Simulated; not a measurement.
# C2HSi (doublet): inputs that go wrong at distance C2–Si3 = 1.694 Å

2 inputs are run for C2HSi (doublet) as typed; the log has to tell whether the result can be used and what must change.

Method: the settings change from run to run; program: unnamed code, Gaussian basis.

## Step 1: What is computed

The geometry derives from a PBE0/def2-TZVP stationary point (not a proven minimum). One bond is set to the value named and the two fragments are kept rigid.

4 atoms, charge 0, spin multiplicity 2.

Atoms are counted from 1 here; the program's logs count them from 0.

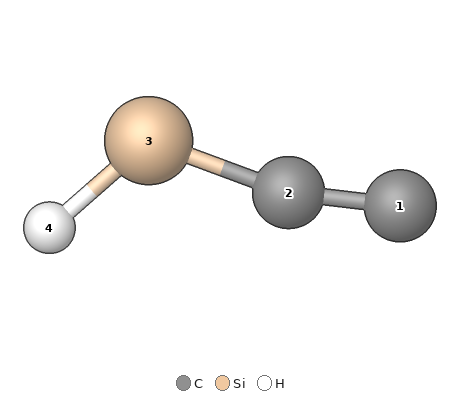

The geometry (carbon grey, silicon light orange, hydrogen white); atoms are numbered from 1 in the order of the file.

## Step 2: Try 1

in.yaml

```yaml
crystal:
  periodic: [false, false, false]
  atoms:
    - {symbol: C, position_ang: [0.000000, 0.010293, 1.919554]}
    - {symbol: C, position_ang: [0.000000, 0.134643, 0.648509]}
    - {symbol: Si, position_ang: [0.000000, -0.101792, -1.029371]}
    - {symbol: H, position_ang: [0.000000, 1.109295, -1.918604]}
basis:
  gaussian: {orbitals: STO-3G}
magnetization: {spin_polarized: false, initial_magnetization: 1}
correlation: {method: sc_nevpt2, electrons: outside_noble_gas, active_space: {window: {electrons: 3, orbitals: 2}, states: [{multiplicity: 2, weights: [1, 1, 0.5, 1]}]}}
scf: {lower_state_search: light}
output: {forces: true}
```

Launch:

```bash
> dft run in.yaml --threads 1 --pin off --events-out ev --progress --plain --max-ram 2393MiB
```

The program printed:

```text
Functional definition: HF
  name "HF"
  cite "Fock, Z. Phys. 61, 126 (1930) doi:10.1007/BF01340294"
  parent pbe
  exchange = exact_x
  correlation = 0
347 factors; integrals over basis functions are off by at most 3.3e-8 eV
mean field evaluation 1: about -9812.5946 eV, gradient 2.2e1 eV
mean field evaluation 2: about -9812.6040 eV, gradient 2.2e1 eV
mean field evaluation 4: about -9815.3561 eV, gradient 2.8e0 eV
mean field evaluation 8: about -9815.5016 eV, gradient 2.4e-1 eV
mean field evaluation 16: about -9815.5306 eV, gradient 1.0e0 eV
mean field evaluation 32: about -9808.7883 eV, gradient 3.7e-2 eV
mean field evaluation 64: about -9814.5151 eV, gradient 6.9e-7 eV
mean field evaluation 96: about -9815.4676 eV, gradient 1.3e0 eV
mean field evaluation 128: about -9815.4864 eV, gradient 5.8e-1 eV
mean field evaluation 160: about -9815.4931 eV, gradient 7.9e-3 eV
mean field -9815.57199451 eV, -360.7156175646 hartree, gradient 2.6e-6 eV, S^2 0.750000; 19 other end points of the search recorded, 0 dependent functions left out
reference -9815.57199451 eV, -360.7156175646 hartree; 14, 13 occupied and 6, 7 virtual orbitals, 347 factors
Error: 4 states are sought, and the space of determinants holds 2 states of this symmetry and spin
```

It took 0.45 s on 1 thread of Arm Neoverse V2, shared host.

**Diagnosis.** The run stopped with an error. It says: «4 states are sought, and the space of determinants holds 2 states of this symmetry and spin». Cure: ask for fewer states or enlarge the space.

## Step 3: Try 2

in.yaml

```yaml
crystal:
  periodic: [false, false, false]
  atoms:
    - {symbol: C, position_ang: [0.000000, 0.010293, 1.919554]}
    - {symbol: C, position_ang: [0.000000, 0.134643, 0.648509]}
    - {symbol: Si, position_ang: [0.000000, -0.101792, -1.029371]}
    - {symbol: H, position_ang: [0.000000, 1.109295, -1.918604]}
basis:
  gaussian: {orbitals: "6-31G*"}
magnetization: {spin_polarized: false, initial_magnetization: 1}
correlation: {active_space: {window: {electrons: 1, orbitals: 1}}}
accuracy: high
```

Same command.

The program printed (excerpt; [...] marks lines left out):

```text
Functional definition: HF
  name "HF"
  cite "Fock, Z. Phys. 61, 126 (1930) doi:10.1007/BF01340294"
  parent pbe
[...]
1000 factors; integrals over basis functions are off by at most 3.5e-9 eV
[...]
mean field -9932.76628281 eV, -365.0224282225 hartree, gradient 2.4e-8 eV, S^2 0.750000; 9 other end points of the search recorded, 0 dependent functions left out
reference -9932.76628281 eV, -365.0224282225 hartree; 14, 13 occupied and 37, 38 virtual orbitals, 1000 factors
state -9932.76628281 eV, -365.0224282225 hartree
Total energy: -9932.76628281 eV, -365.0224282225 hartree
```

It took 2.4 s on 1 thread of Arm Neoverse V2, shared host.

The program accepted this input and the run converged. From the report: 1 determinant; active occupations 1.00. With so small a space the active step adds no correlation: the energy is the mean field's.

## Step 4: How the runs ended

| try | level | ended | cause | time |
| --- | --- | --- | --- | --- |
| 1 | NEVPT2(3,2)/STO-3G | stopped by an error | 4 states are sought, and the space of determinants holds 2 states of this symmetry and spin | 0.45 s |
| 2 | CASSCF(1,1)/6-31G* | converged |  | 2.4 s |

1 stopped by an error, 1 converged.
